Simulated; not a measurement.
## BN (P6_3/mmc): phonons and vibrational spectra

Wanted: phonon frequencies of BN (P6_3/mmc) and what follows from them.

Calculated with an electronic-structure code; DFT LDA, scalar-relativistic, plane waves, PAW; PAW set soft_1.

**What experiment says.**

“Anisotropic thermo-mechanical response of layered hexagonal boron nitride and black phosphorus: application as a simultaneous pressure and temperature sensor” (2023, arxiv:2307.07533) reports for BN, hexagonal layered, AA' stacking, by synchrotron powder XRD, Le Bail (commercial high-purity powder, 300 K): lattice constant a (a at 300 K) 2.5069 ± 0.0002 Å [300 K value from polynomial fit to temperature-dependent data]; lattice constant c (c at 300 K) 6.6706 ± 0.0007 Å [300 K value from linear fit to temperature-dependent data].

“Low frequency Raman spectroscopy of few-atomic-layer thick hBN crystals” (2017, arxiv:1705.01298) reports for BN, hexagonal (hBN), by micro-Raman, 514.5 nm (HPHT-grown single crystal, 300 K): Raman mode (E2g low-frequency interlayer shear mode) 52.5 cm⁻¹; Raman mode (E2g high-frequency in-plane mode) 1366 cm⁻¹.

The database entry behind the starting cell differs from later determinations by our own check (about 0.3 % short, minor phase), so it need not match the best structure at ambient conditions.

## Step 1: The structure

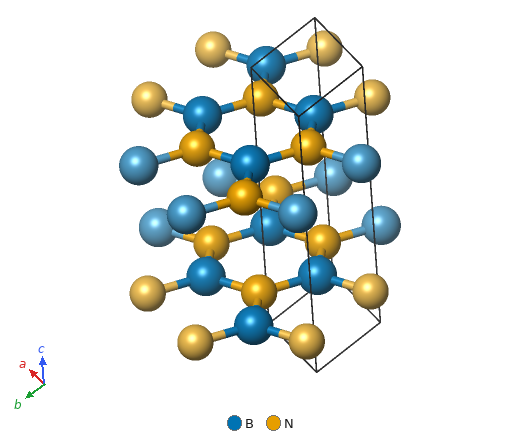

The starting structure, seen from a free direction (boron blue, nitrogen orange). 2×2×1 cells are drawn. Some periodic images of atoms are drawn too.

Coordinates:

```cif
data_structure
_symmetry_space_group_name_H-M 'P6_3/mmc'
_symmetry_Int_Tables_number 194
_cell_length_a 2.4982
_cell_length_b 2.4982
_cell_length_c 6.6357
_cell_angle_alpha 90.000
_cell_angle_beta 90.000
_cell_angle_gamma 120.000
_cell_volume 35.87
loop_
_atom_site_label
_atom_site_type_symbol
_atom_site_symmetry_multiplicity
_atom_site_Wyckoff_symbol
_atom_site_fract_x
_atom_site_fract_y
_atom_site_fract_z
_atom_site_occupancy
B1 B 2 c 0.33333 0.66667 0.25000 1
N1 N 2 d 0.33333 0.66667 0.75000 1
```

## Step 2: Bringing the structure to rest

Harmonic phonons are second derivatives at a point where the forces vanish, and they are wanted at zero stress, so atoms and cell are relaxed first.

Input file input.yaml:

```yaml
crystal:
  lattice:
    - [2.49824, 0.0, 0.0]
    - [-1.24912, 2.1635393048, 0.0]
    - [0.0, 0.0, 6.6357]
  atoms:
    - { symbol: B, position: [0.3333333333, 0.6666666667, 0.25] }
    - { symbol: B, position: [0.6666666667, 0.3333333333, 0.75] }
    - { symbol: "N", position: [0.3333333333, 0.6666666667, 0.75] }
    - { symbol: "N", position: [0.6666666667, 0.3333333333, 0.25] }
kpoints:
  mp_grid: { grid: [12, 12, 4] }
hamiltonian:
  xc: lda
  pseudopotentials: { kind: paw, paw: { folder: soft_1 }, xc_functional: pbe }
scf:
  occupations: { method: gaussian, width: 0.02 }
output:
  forces: true
  stress: true
  eigenvalues: true
relax:
  adjacent_minimum: "off"
  f_tol: 0.005
  max_steps: 80
  cell: { stress_tol: 0.05 }
```

Launch:

```bash
$ dft run input.yaml --threads 4 --pin off --max-ram 10240MiB --backend cpu --events-out ev --progress --plain --runs-dir out
```

Numbers of over 12 decimals in the logs are rounded to 6 here.

The log of the run:

```text
Engine: dft, aarch64-unknown-linux-gnu
Pseudopotentials: kind: paw
Pseudopotential: B, paw, valence charge 3, recommended cutoff 420 eV (normal), soft_1/B.paw
Pseudopotential: N, paw, valence charge 5, recommended cutoff 420 eV (normal), soft_1/N.paw
Functional definition: SPW92
  exchange = slater_x
  correlation = pw_c
Crystal: 4 atoms, lattice volume = 35.866 Å³
Basis set: ecut = 420 eV, 689 PW (Γ)
Bands: 12, of which v1, the nominal top of the filled ones, is band 8 counted from 1 (7 counted from 0)
Symmetry: 24 space group operations
Space group: P63/mmc (ITA 194), of the structure as read, at distance tolerance 3.3e-5 Å
k-points: 57 of 576
Non-local potential: B, projectors of the file, l = 0: 2, l = 1: 2, l = 2: 1
Non-local potential: N, projectors of the file, l = 0: 2, l = 1: 2, l = 2: 1
PAW form: soft (Blöchl's): semilocal exchange-correlation on the pseudo side does not see the compensation charge
PAW frozen core: B, regenerated for the run's functional, and the local potential with it (the file was generated under x = pbe(κ = 0.804, μ = 0.219515), c = pbe(β = 0.066725))
PAW frozen core: N, regenerated for the run's functional, and the local potential with it (the file was generated under x = pbe(κ = 0.804, μ = 0.219515), c = pbe(β = 0.066725))
PAW one-centre angular grid: B, 110 points (default); XC on 64 Gauss nodes
PAW one-centre angular grid: N, 110 points (default); XC on 64 Gauss nodes
Initial density: superposition of atomic densities (chi_scale 0.1, normalization cell, long waves kept (reshape's long-wave potential 0.01 eV rms))
Initial wavefunctions: pseudopotential atomic-orbital guess
Functional: x = slater, c = lda
SCF iter   1: F=—  HF=-1055.540442 eV  |F-HF|=—  |Δ(HF+E_count)|=         —  Δρ=1.46e-1  dr2=7.45e0  ethr=3.10e-3  ⟨swp⟩=5.8  Hψ=4117  notcnv=0
preconditioner: auto → none  [insulator: Δε(μ)=5.712 eV  Ē_g=16.993 eV  σ=0.020 eV  W_gap=1.00  n_scr=4 (ndim 8)  ℏωp=24.8 eV  f_vac=0.000  D(μ)=0.00/eV (n_scr^D=0)  ε∞_Penn≈3.1]
SCF iter   2: F=—  HF=-1053.015330 eV  |F-HF|=—  |Δ(HF+E_count)|=    2.53e0  Δρ=7.03e-2  dr2=9.70e-1  ethr=3.10e-3  ⟨swp⟩=3.1  Hψ=2081  notcnv=0
SCF iter   3: F=—  HF=-1052.726802 eV  |F-HF|=—  |Δ(HF+E_count)|=   2.89e-1  Δρ=2.24e-2  dr2=1.00e-1  ethr=3.10e-3  ⟨swp⟩=2.3  Hψ=1572  notcnv=0
SCF iter   4: F=—  HF=-1052.700361 eV  |F-HF|=—  |Δ(HF+E_count)|=   2.64e-2  Δρ=7.67e-3  dr2=1.10e-2  ethr=6.26e-4  ⟨swp⟩=2.3  Hψ=1189  notcnv=0
SCF iter   5: F=—  HF=-1052.698035 eV  |F-HF|=—  |Δ(HF+E_count)|=   2.33e-3  Δρ=1.03e-3  dr2=1.58e-4  ethr=6.87e-5  ⟨swp⟩=3.0  Hψ=1362  notcnv=0
SCF iter   6: F=—  HF=-1052.698027 eV  |F-HF|=—  |Δ(HF+E_count)|=   7.95e-6  Δρ=1.29e-4  dr2=3.46e-6  ethr=9.89e-7  ⟨swp⟩=1.5  Hψ=889  notcnv=0
SCF iter   7: F=—  HF=-1052.698025 eV  |F-HF|=—  |Δ(HF+E_count)|=   1.28e-6  Δρ=1.06e-5  dr2=2.77e-8  ethr=6.25e-10  ⟨swp⟩=3.8  Hψ=3624  notcnv=0
SCF iter   8: F=-1052.698025 eV  HF=-1052.698025 eV  |F-HF|=6.44e-10  |Δ(HF+E_count)|=   8.34e-9  Δρ=2.09e-6  dr2=9.14e-10  ethr=1.73e-10  ⟨swp⟩=2.3  Hψ=2420  notcnv=0
SCF 1 converged in 8 iterations: F = -1052.698025 eV  dr2 = 9.14e-10
  greatest PAW one-centre occupation: 0.793 electrons in one spin orbital (limit 2), on the N atom at site 3 (counted from 0), in its partial waves of l = 0
relax step   1: F+E_penalty+E_count = -1052.69802541 eV  Δ(F+E_penalty+E_count) = +0.000e0 eV  max|allowed force component| = 1.022e-15 eV/Å  Δτ_max = 0.0000 Å  P = -3.119 GPa  Ω = 35.866 Å³  (8 SCF iters, dr2 threshold 1.00e-7 eV, accepted)
Crystal: 4 atoms, lattice volume = 35.280 Å³
Basis set: ecut = 420 eV, 687 PW (Γ)
Initial density: handed on by an earlier stage of this run
Initial wavefunctions: those handed on with the density
iter 1 solved again at ethr=2.59e-5 eV; its pass at ethr=3.10e-3 eV (dr2=4.15e-3 eV) is discarded
SCF iter   1: F=—  HF=-1052.705721 eV  |F-HF|=—  |Δ(HF+E_count)|=         —  Δρ=2.97e-3  dr2=4.12e-3  ethr=2.59e-5  ⟨swp⟩=1.4  Hψ=5207  notcnv=0
preconditioner: auto → none  [insulator: Δε(μ)=4.114 eV  Ē_g=15.780 eV  σ=0.020 eV  W_gap=1.00  n_scr=4 (ndim 8)  ℏωp=25.0 eV  f_vac=0.007  D(μ)=0.00/eV (n_scr^D=0)  ε∞_Penn≈3.5]
SCF iter   2: F=—  HF=-1052.704246 eV  |F-HF|=—  |Δ(HF+E_count)|=   1.48e-3  Δρ=8.95e-4  dr2=3.38e-4  ethr=2.57e-5  ⟨swp⟩=2.5  Hψ=1290  notcnv=0
SCF iter   3: F=—  HF=-1052.704122 eV  |F-HF|=—  |Δ(HF+E_count)|=   1.24e-4  Δρ=1.95e-4  dr2=9.77e-6  ethr=2.11e-6  ⟨swp⟩=2.7  Hψ=1176  notcnv=0
iter 4 did not close the SCF: its close was put off for the readings that it lacked (scf_convergence_deferred on its scf_iter line)
SCF iter   4: F=-1052.704121 eV  HF=-1052.704121 eV  |F-HF|=5.64e-8  |Δ(HF+E_count)|=   8.06e-7  Δρ=4.72e-5  dr2=3.05e-7  ethr=6.11e-8  ⟨swp⟩=2.4  Hψ=1061  notcnv=0
iter 5 did not close the SCF: its close was put off for the readings that it lacked (scf_convergence_deferred on its scf_iter line)
SCF iter   5: F=-1052.704121 eV  HF=-1052.704121 eV  |F-HF|=2.08e-9  |Δ(HF+E_count)|=   7.15e-8  Δρ=3.36e-6  dr2=2.92e-9  ethr=1.91e-9  ⟨swp⟩=1.7  Hψ=863  notcnv=0
SCF iter   6: F=-1052.704121 eV  HF=-1052.704121 eV  |F-HF|=5.50e-11  |Δ(HF+E_count)|=   1.19e-9  Δρ=5.68e-7  dr2=6.94e-11  ethr=1.82e-11  ⟨swp⟩=1.4  Hψ=2191  notcnv=0
SCF 2 converged in 6 iterations: F = -1052.704121 eV  dr2 = 6.94e-11
  greatest PAW one-centre occupation: 0.794 electrons in one spin orbital (limit 2), on the N atom at site 3 (counted from 0), in its partial waves of l = 0
relax step   2: F+E_penalty+E_count = -1052.70412115 eV  Δ(F+E_penalty+E_count) = -6.096e-3 eV  max|allowed force component| = 6.661e-16 eV/Å  Δτ_max = 0.0000 Å  P = -1.094 GPa  Ω = 35.280 Å³  energy of the carried Pulay correction = +1.797e-3 eV  (6 SCF iters, dr2 threshold 4.00e-7 eV, accepted)
Crystal: 4 atoms, lattice volume = 35.007 Å³
Basis set: ecut = 420 eV, 663 PW (Γ)
iter 1 solved again at ethr=6.82e-6 eV; its pass at ethr=3.10e-3 eV (dr2=1.09e-3 eV) is discarded
SCF iter   1: F=—  HF=-1052.705903 eV  |F-HF|=—  |Δ(HF+E_count)|=         —  Δρ=1.48e-3  dr2=1.00e-3  ethr=6.82e-6  ⟨swp⟩=1.8  Hψ=5115  notcnv=0
preconditioner: auto → none  [insulator: Δε(μ)=4.093 eV  Ē_g=15.809 eV  σ=0.020 eV  W_gap=1.00  n_scr=4 (ndim 8)  ℏωp=25.1 eV  f_vac=0.007  D(μ)=0.00/eV (n_scr^D=0)  ε∞_Penn≈3.5]
SCF iter   2: F=—  HF=-1052.705541 eV  |F-HF|=—  |Δ(HF+E_count)|=   3.62e-4  Δρ=4.39e-4  dr2=8.03e-5  ethr=6.25e-6  ⟨swp⟩=2.4  Hψ=1097  notcnv=0
SCF iter   3: F=—  HF=-1052.705511 eV  |F-HF|=—  |Δ(HF+E_count)|=   3.01e-5  Δρ=9.42e-5  dr2=2.26e-6  ethr=5.02e-7  ⟨swp⟩=2.7  Hψ=1168  notcnv=0
iter 4 did not close the SCF: its close was put off for the readings that it lacked (scf_convergence_deferred on its scf_iter line)
SCF iter   4: F=-1052.705511 eV  HF=-1052.705511 eV  |F-HF|=1.15e-8  |Δ(HF+E_count)|=   2.47e-7  Δρ=2.24e-5  dr2=6.73e-8  ethr=1.41e-8  ⟨swp⟩=2.5  Hψ=1090  notcnv=0
iter 5 did not close the SCF: its close was put off for the readings that it lacked (scf_convergence_deferred on its scf_iter line)
SCF iter   5: F=-1052.705511 eV  HF=-1052.705511 eV  |F-HF|=3.76e-10  |Δ(HF+E_count)|=   1.47e-8  Δρ=1.45e-6  dr2=5.37e-10  ethr=4.21e-10  ⟨swp⟩=1.7  Hψ=850  notcnv=0
SCF iter   6: F=-1052.705511 eV  HF=-1052.705511 eV  |F-HF|=1.21e-11  |Δ(HF+E_count)|=  1.87e-10  Δρ=2.73e-7  dr2=1.62e-11  ethr=3.36e-12  ⟨swp⟩=1.1  Hψ=2113  notcnv=0
SCF 3 converged in 6 iterations: F = -1052.705511 eV  dr2 = 1.62e-11
  greatest PAW one-centre occupation: 0.795 electrons in one spin orbital (limit 2), on the N atom at site 3 (counted from 0), in its partial waves of l = 0
relax step   3: F+E_penalty+E_count = -1052.70551103 eV  Δ(F+E_penalty+E_count) = -1.390e-3 eV  max|allowed force component| = 5.725e-16 eV/Å  Δτ_max = 0.0000 Å  P = +0.008 GPa  Ω = 35.007 Å³  energy of the carried Pulay correction = +2.638e-3 eV  (6 SCF iters, dr2 threshold 4.00e-7 eV, accepted)
[...]
relax step   4: F+E_penalty+E_count = -1052.70328799 eV  Δ(F+E_penalty+E_count) = +2.223e-3 eV  max|allowed force component| = 5.736e-16 eV/Å  Δτ_max = 0.0000 Å  P = -0.108 GPa  Ω = 35.007 Å³  stress off target by 1.54e-1 GPa  SCF on the basis re-selected at this cell (its energy is not comparable with the rows above)  (6 SCF iters)
[...]
relax step   5: F+E_penalty+E_count = -1052.70381081 eV  Δ(F+E_penalty+E_count) = -5.228e-4 eV  max|allowed force component| = 5.771e-16 eV/Å  Δτ_max = 0.0000 Å  P = +0.019 GPa  Ω = 34.865 Å³  energy of the carried Pulay correction = +4.481e-4 eV  (6 SCF iters, dr2 threshold 5.95e-8 eV, accepted)
iter 1 solved again at ethr=1.23e-7 eV; its pass at ethr=3.10e-3 eV (dr2=1.97e-5 eV) is discarded
SCF iter   1: F=—  HF=-1052.703381 eV  |F-HF|=—  |Δ(HF+E_count)|=         —  Δρ=2.76e-5  dr2=3.48e-8  ethr=1.23e-7  ⟨swp⟩=3.1  Hψ=6016  notcnv=0
preconditioner: auto → none  [insulator: Δε(μ)=4.069 eV  Ē_g=15.805 eV  σ=0.020 eV  W_gap=1.00  n_scr=4 (ndim 8)  ℏωp=25.2 eV  f_vac=0.008  D(μ)=0.00/eV (n_scr^D=0)  ε∞_Penn≈3.5]
SCF iter   2: F=—  HF=-1052.703383 eV  |F-HF|=—  |Δ(HF+E_count)|=   2.05e-6  Δρ=1.32e-5  dr2=6.99e-9  ethr=2.18e-10  ⟨swp⟩=2.3  Hψ=1124  notcnv=0
SCF iter   3: F=—  HF=-1052.703383 eV  |F-HF|=—  |Δ(HF+E_count)|=   1.01e-8  Δρ=2.28e-6  dr2=4.09e-10  ethr=4.37e-11  ⟨swp⟩=1.5  Hψ=812  notcnv=0
iter 4 did not close the SCF: its close was put off for the readings that it lacked (scf_convergence_deferred on its scf_iter line)
SCF iter   4: F=-1052.703383 eV  HF=-1052.703383 eV  |F-HF|=9.09e-13  |Δ(HF+E_count)|=  2.14e-10  Δρ=2.17e-7  dr2=4.55e-12  ethr=2.56e-12  ⟨swp⟩=2.3  Hψ=1128  notcnv=0
iter 5 did not close the SCF: its close was put off for the readings that it lacked (scf_convergence_deferred on its scf_iter line)
SCF iter   5: F=-1052.703383 eV  HF=-1052.703383 eV  |F-HF|=0.00e0  |Δ(HF+E_count)|=  2.05e-12  Δρ=2.10e-8  dr2=6.95e-14  ethr=1.00e-12  ⟨swp⟩=1.0  Hψ=684  notcnv=0
iter 6 did not close the SCF: its close was put off for the readings that it lacked (scf_convergence_deferred on its scf_iter line)
SCF iter   6: F=-1052.703383 eV  HF=-1052.703383 eV  |F-HF|=4.55e-13  |Δ(HF+E_count)|=  2.27e-13  Δρ=3.51e-9  dr2=1.78e-15  ethr=1.00e-12  ⟨swp⟩=1.0  Hψ=684  notcnv=0
iter 7 did not close the SCF: its close was put off for the readings that it lacked (scf_convergence_deferred on its scf_iter line)
SCF iter   7: F=-1052.703383 eV  HF=-1052.703383 eV  |F-HF|=0.00e0  |Δ(HF+E_count)|=  2.27e-13  Δρ=3.34e-9  dr2=2.61e-15  ethr=1.00e-12  ⟨swp⟩=1.0  Hψ=684  notcnv=0
SCF iter   8: F=-1052.703383 eV  HF=-1052.703383 eV  |F-HF|=0.00e0  |Δ(HF+E_count)|=  2.27e-13  Δρ=1.40e-9  dr2=4.62e-16  ethr=1.00e-12  ⟨swp⟩=1.1  Hψ=1610  notcnv=0
SCF 6 converged in 8 iterations: F = -1052.703383 eV  dr2 = 4.62e-16
relax step   6: F+E_penalty+E_count = -1052.70338324 eV  Δ(F+E_penalty+E_count) = +4.276e-4 eV  max|allowed force component| = 8.014e-16 eV/Å  Δτ_max = 0.0000 Å  P = +0.009 GPa  Ω = 34.865 Å³  stress off target by 4.63e-2 GPa  SCF on the basis re-selected at this cell (its energy is not comparable with the rows above)  (8 SCF iters)
basis re-selected at this cell: Δ(F+E_penalty+E_count) = +4.276e-4 eV, ΔP = -0.011 GPa vs the last step (what re-selecting the basis moved, of the pressure what is left beyond the Pulay correction that the steps carried, after the strain that the cell walked since its last selection, with what the two solves' SCF thresholds leave and, on support functions, any second-order correction that the steps lacked; it is no m [...]
SCF converged after 8 iterations
Free energy (F): -1052.703383 eV
Harris-Foulkes:  -1052.703383 eV  (|F-HF|=0.00e0)
Internal energy: -1052.703383 eV  (E = F + TS)
E sigma→0 (E₀):  -1052.703383 eV
Fermi energy:    6.839239 eV
--- Per-component energies (eV) ---
  E_band       = -37.064713
  E_kinetic    = 363.764794
  E_local      = -643.987967  (includes V_loc(G=0)·N_el)
  E_nonlocal   = 90.323266
  E_hartree    = 214.754016
  E_xc         = -182.172368
  E_vxc        = -225.879746  (∫ρ·V_xc dr)
  E_paw        = -384.107584  (= ΣΔE_a)
  E_vpaw       = -50.794908  (= ΣTr[D̂ρ^β])
  E_aug_tail   = 0.001815  (compensation charges beyond the density's cutoff)
  E_ewald      = -511.531113
  E_core_change = 0.251757  (= ΣΔE_core)
  E_smearing   = -0.000000  (= −TS)
  E_closure    = 0.000000  (closes the sum)
  Σ components = -1052.703383   (vs F -1052.703383, Δ=0.00e0)
--- Forces (eV/Å), atoms counted from 1 ---
  atom   1  B     -0.00000000     0.00000000     0.00000000
  atom   2  B      0.00000000    -0.00000000    -0.00000000
  atom   3  N     -0.00000000     0.00000000     0.00000000
  atom   4  N      0.00000000    -0.00000000    -0.00000000
  max |Σ_I F_I| component: 1.57e-16 eV/Å
--- Stress (GPa, compression-positive) ---
        0.035886       0.000000      -0.000000
        0.000000       0.035886       0.000000
       -0.000000       0.000000      -0.046265
  P = ⅓ Tr σ = 0.0085 GPa (0.085 kbar)
--- Band table (eV; the first three rows and the last of 57) ---
  k-point 0: bands = [... 4 lower, 3.4749, 3.4749, 3.5195, 3.5195, 9.8811, 15.1447, 16.3936, 16.3936]
  k-point 1: bands = [... 4 lower, 3.4814, 3.4814, 3.5130, 3.5130, 10.6469, 14.2883, 16.4147, 16.4147]
  k-point 2: bands = [... 4 lower, 3.4975, 3.4975, 3.4975, 3.4975, 12.4323, 12.4323, 16.4663, 16.4663]
  k-point 56: bands = [... 4 lower, -2.2830, -2.2830, 4.7863, 4.7863, 9.3273, 9.3273, 16.4563, 16.4563]
--- Relaxed structure (4 steps of the walk, 4 accepted, 2 SCFs on fresh bases) ---
  F+E_penalty+E_count = -1052.70338324 eV   max|allowed force component| = 8.014e-16 eV/Å   (the final SCF, on the basis selected at the relaxed cell)
  cell:  # Å, volume = 34.8655 Å³
    - [2.488248, 0, 0.0]
    - [-1.244124, 2.154886, -9.63957304058872e-19]
    - [0.0, -2.956512723584668e-18, 6.502460]
  atoms:
    - { symbol: B, position: [0.333333, 0.666667, 0.250000] }
    - { symbol: B, position: [0.666667, 0.333333, 0.750000] }
    - { symbol: N, position: [0.333333, 0.666667, 0.750000] }
    - { symbol: N, position: [0.666667, 0.333333, 0.250000] }
```

Elapsed: 3 s, on 4 threads of Arm Neoverse V2, shared host; peak memory 0.3 GiB.

The steps of the relaxation:

| step | energy less that of the first step (eV) | largest force component (eV/Å) | pressure (GPa) | volume (Å³) |
| --- | --- | --- | --- | --- |
| 1 | 0.0000 | 0.0000 | -3.12 | 35.87 |
| 2 | -0.0061 | 0.0000 | -1.09 | 35.28 |
| 3 | -0.0075 | 0.0000 | 0.01 | 35.01 |
| 4* | -0.0053 | 0.0000 | -0.11 | 35.01 |
| 5 | -0.0058 | 0.0000 | 0.02 | 34.87 |
| 6* | -0.0054 | 0.0000 | 0.01 | 34.87 |

Relaxation steps marked * repeat the geometry before them on a plane-wave basis chosen anew for their cell, so energy and pressure can jump there.

Forces are held to the 24 operations that the run works with; a distortion that breaks them can't arise in this run.

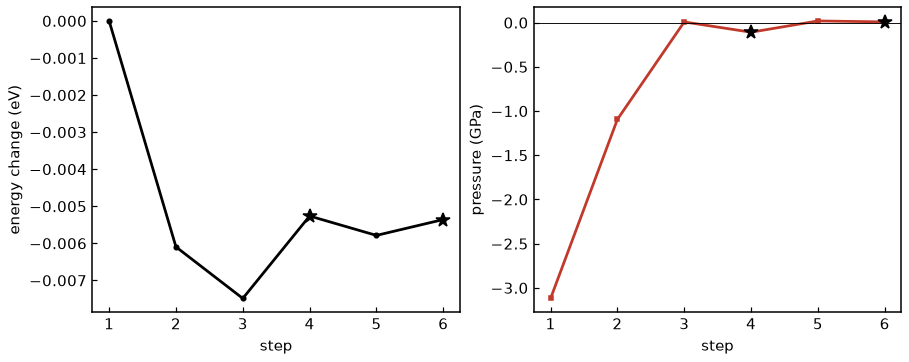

Energy and pressure along the relaxation. Stars mark steps on a basis chosen anew.

| conventional cell, symmetrised | before | after | change |
| --- | --- | --- | --- |
| a (Å) | 2.498 | 2.488 | -0.4 % |
| b (Å) | 2.498 | 2.488 | -0.4 % |
| c (Å) | 6.636 | 6.502 | -2.0 % |
| volume (Å³/atom) | 8.97 | 8.72 | -2.8 % |

Final coordinates:

```cif
data_structure
_symmetry_space_group_name_H-M 'P 1'
_symmetry_Int_Tables_number 1
_cell_length_a 2.4882
_cell_length_b 2.4882
_cell_length_c 6.5025
_cell_angle_alpha 90.000
_cell_angle_beta 90.000
_cell_angle_gamma 120.000
_cell_volume 34.87
loop_
_atom_site_label
_atom_site_type_symbol
_atom_site_fract_x
_atom_site_fract_y
_atom_site_fract_z
_atom_site_occupancy
B1 B 0.33333 0.66667 0.25000 1
B2 B 0.66667 0.33333 0.75000 1
N3 N 0.33333 0.66667 0.75000 1
N4 N 0.66667 0.33333 0.25000 1
```

This step gave:

| Quantity | Value |
| --- | --- |
| pressure | 0.008502 GPa |
| gap on the k-mesh | 4.069 eV |
| volume per atom | 8.716 Å³ |
| direct gap on mesh | 4.487 eV |

In this step the volume went from 8.97 to 8.72 Å³/atom.

## Step 3: Relaxing to small forces for the phonons

Phonons need a cell at rest on their own settings, so the relaxation is repeated with tight tolerances on forces and stress, using the mesh and the filling of the phonon run that follows.

input.yaml, the sections that differ from step 2:

```yaml
crystal:
  lattice:
    - [2.4882483208, 0.0, 0.0]
    - [-1.2441241604, 2.1548862567, 0.0]
    - [0.0, 0.0, 6.5024600029]
  atoms:
    - { symbol: B, position: [0.3333333333, 0.6666666667, 0.25] }
    - { symbol: B, position: [0.6666666667, 0.3333333333, 0.75] }
    - { symbol: "N", position: [0.3333333333, 0.6666666667, 0.75] }
    - { symbol: "N", position: [0.6666666667, 0.3333333333, 0.25] }
scf:
  occupations: { method: fixed }
relax:
  adjacent_minimum: "off"
  f_tol: 0.001
  max_steps: 60
  cell: { stress_tol: 0.01 }
# kpoints, hamiltonian, output: as in step 2
```

The log of the run:

```text
[...]
Crystal: 4 atoms, lattice volume = 34.865 Å³
Basis set: ecut = 420 eV, 663 PW (Γ)
Bands: 12, of which v1, the nominal top of the filled ones, is band 8 counted from 1 (7 counted from 0)
Symmetry: 24 space group operations
[...]
k-points: 57 of 576
[...]
--- Relaxed structure (4 steps of the walk, 4 accepted, 2 SCFs on fresh bases) ---
[...]
cell:  # Å, volume = 34.8131 Å³
    - [2.488338, 0, 0.0]
    - [-1.244169, 2.154964, 0.0]
    - [0.0, 0.0, 6.492227]
  atoms:
    - { symbol: B, position: [0.333333, 0.666667, 0.25] }
    - { symbol: B, position: [0.666667, 0.333333, 0.75] }
    - { symbol: N, position: [0.333333, 0.666667, 0.75] }
    - { symbol: N, position: [0.666667, 0.333333, 0.25] }
[key lines of the parts left out:]
SCF converged after 5 iterations
Free energy (F): -1052.703358 eV
Fermi energy:    4.823169 eV
P = ⅓ Tr σ = -0.0021 GPa (-0.021 kbar)
```

The job ended after 2.2 s (4 threads; peak memory 0.3 GiB; 7.6 s of CPU time).

Step by step:

| step | energy less that of the first step (eV) | largest force component (eV/Å) | pressure (GPa) | volume (Å³) |
| --- | --- | --- | --- | --- |
| 1 | 0.0000 | 0.0000 | 0.01 | 34.87 |
| 2 | -0.0001 | 0.0000 | 0.01 | 34.83 |
| 3 | -0.0001 | 0.0000 | 0.00 | 34.83 |
| 4* | 0.0000 | 0.0000 | -0.01 | 34.83 |
| 5 | 0.0000 | 0.0000 | 0.00 | 34.81 |
| 6* | 0.0000 | 0.0000 | 0.00 | 34.81 |

Relaxation steps marked * repeat the geometry before them on a plane-wave basis chosen anew for their cell, so energy and pressure can jump there.

Forces are held to the 24 operations that the run works with; a distortion that breaks them can't arise in this run.

| conventional cell, symmetrised | before | after | change |
| --- | --- | --- | --- |
| a (Å) | 2.488 | 2.488 | +0.0 % |
| b (Å) | 2.488 | 2.488 | +0.0 % |
| c (Å) | 6.502 | 6.492 | -0.2 % |
| volume (Å³/atom) | 8.72 | 8.70 | -0.2 % |

The relaxed structure:

```cif
data_structure
_symmetry_space_group_name_H-M 'P 1'
_symmetry_Int_Tables_number 1
_cell_length_a 2.4883
_cell_length_b 2.4883
_cell_length_c 6.4922
_cell_angle_alpha 90.000
_cell_angle_beta 90.000
_cell_angle_gamma 120.000
_cell_volume 34.81
loop_
_atom_site_label
_atom_site_type_symbol
_atom_site_fract_x
_atom_site_fract_y
_atom_site_fract_z
_atom_site_occupancy
B1 B 0.33333 0.66667 0.25000 1
B2 B 0.66667 0.33333 0.75000 1
N3 N 0.33333 0.66667 0.75000 1
N4 N 0.66667 0.33333 0.25000 1
```

This step gave:

```yaml
pressure: -0.002080 GPa
gap_on_the_k_mesh: 4.065 eV
volume_per_atom: 8.703 Å³
direct_gap_on_mesh: 4.481 eV
```

The forces vanish by symmetry and the pressure is -0.002 GPa, within the tolerances set. The cell now holds 8.70 Å³/atom.

(Continued in part 2 of 3.)

[Logs are printed without paths, hosts, clocks, repeated set-up lines and the standing remarks that a program may print on its own settings, such as how far it seeks lower states.]

[Hosts, paths, dates, database ids (printed as entryN), source tags and the programs' standing remarks are cut or masked in the printed files.]
